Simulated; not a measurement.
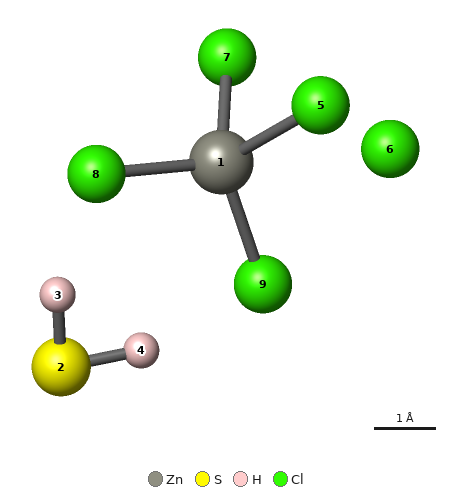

**Figure 1.** The structure as given in the input (ball-and-stick view, seen at a tilt; atoms are numbered from 1 in the order of the input). Sticks mark near contacts.

# Single-point calculation of ZnH₂SCl₅ (charge −2)

- system: ZnH₂SCl₅, charge −2, multiplicity 2
- method: UKS PBE-D4/def2-SVP

The geometry comes from this level: PBE-D4/def2-SVPD.

### Input file
```yaml
crystal:
  periodic: [false, false, false]
  atoms:
    - {symbol: Zn, position_ang: [-0.486948, -0.000971, -0.898113]}
    - {symbol: S, position_ang: [-0.463768, 0.003158, 3.464898]}
    - {symbol: H, position_ang: [-0.373804, 0.965465, 2.472185]}
    - {symbol: H, position_ang: [-0.375287, -0.963441, 2.476413]}
    - {symbol: Cl, position_ang: [0.932064, -0.002703, -2.853697]}
    - {symbol: Cl, position_ang: [3.642369, 0.000171, -3.331375]}
    - {symbol: Cl, position_ang: [-2.474257, -0.000703, -2.098203]}
    - {symbol: Cl, position_ang: [-0.198746, 1.916408, 0.382835]}
    - {symbol: Cl, position_ang: [-0.201614, -1.917376, 0.385047]}
basis:
  gaussian: {orbitals: def2-SVP, initial_orbitals: start.molden}
total_charge: -2
magnetization: {spin_polarized: true, initial_magnetization: 1}
hamiltonian: {xc: pbe, dispersion: d4}
scf: {omitted_lower_state_checks: [starts]}
output: {orbitals: {seedname: orbitals}}
```

Run as:
```bash
dft run in.yaml --threads 4 --pin off --events-out ev --progress --plain --max-ram 4787MiB
```

### Log
```
Functional definition: PBE
  name "PBE"
  cite "Perdew, Burke & Ernzerhof, Phys. Rev. Lett. 77, 3865 (1996) doi:10.1103/PhysRevLett.77.3865"
  parent pbe
  parameter kappa = 0.804
  parameter beta = 0.06672455060314922
  exchange = pbe_x(kappa = kappa, mu = beta*pi^2/3)
  correlation = pbe_c(beta = beta)
these checks for a lower state are left out or cut short: starts
1654 factors; their error is unknown
mean field evaluation 1: about -121839.1994 eV, gradient 7.1e0 eV
mean field evaluation 2: about -121839.3463 eV, gradient 2.1e-1 eV
mean field evaluation 4: about -121839.2470 eV, gradient 7.4e-3 eV
mean field -121839.24700234 eV, -4477.5097417280 hartree, gradient 9.6e-6 eV, S^2 0.750924; 0 other end points of the search recorded, 0 dependent functions left out
reference -121839.24704737 eV, -4477.5097433829 hartree; 68, 67 occupied and 81, 82 virtual orbitals, 1654 factors
Total energy: -121839.61546242 eV, -4477.5232823866 hartree
Checks for a lower state left out: starts
```

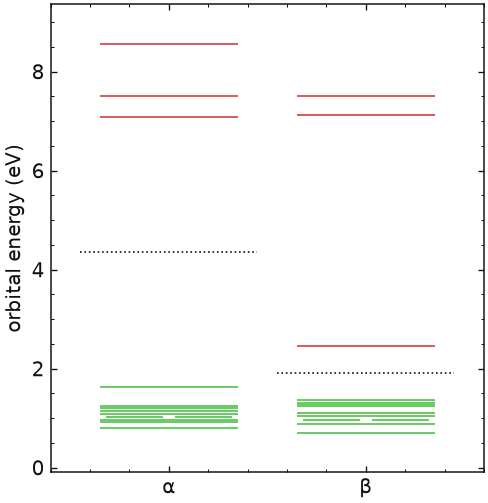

**Figure 2.** Orbital energies near the frontier for α and β spins; the dotted line parts filled from empty levels, and levels within 0.02 eV of each other stand side by side. α: highest filled 1.63 eV, lowest empty 7.09 eV, 5.46 eV apart; β: highest filled 1.36 eV, lowest empty 2.45 eV, 1.09 eV apart.

### Summary

- outcome: converged
- total energy: −121839.6155 eV
- mean-field energy: −121839.2470 eV
- dispersion energy: −0.3684 eV
- ⟨S²⟩: 0.751
- SCF solution under orbital rotations: stable
- HOMO (either spin): 1.63 eV
- LUMO (either spin): 2.45 eV
- hardware: 4 threads of Intel Xeon @ 2.70GHz, 180 GiB of memory available, shared host
- wall time: 3.1 s (CPU time 11 s)
- peak memory: 0.3 GiB

### Remarks

A multiply charged ion in the gas phase: its levels are not those in solution or in a crystal. The highest filled orbital lies above zero: either the extra electron isn't bound at this level, or the self-interaction error of the functional lifts the level.
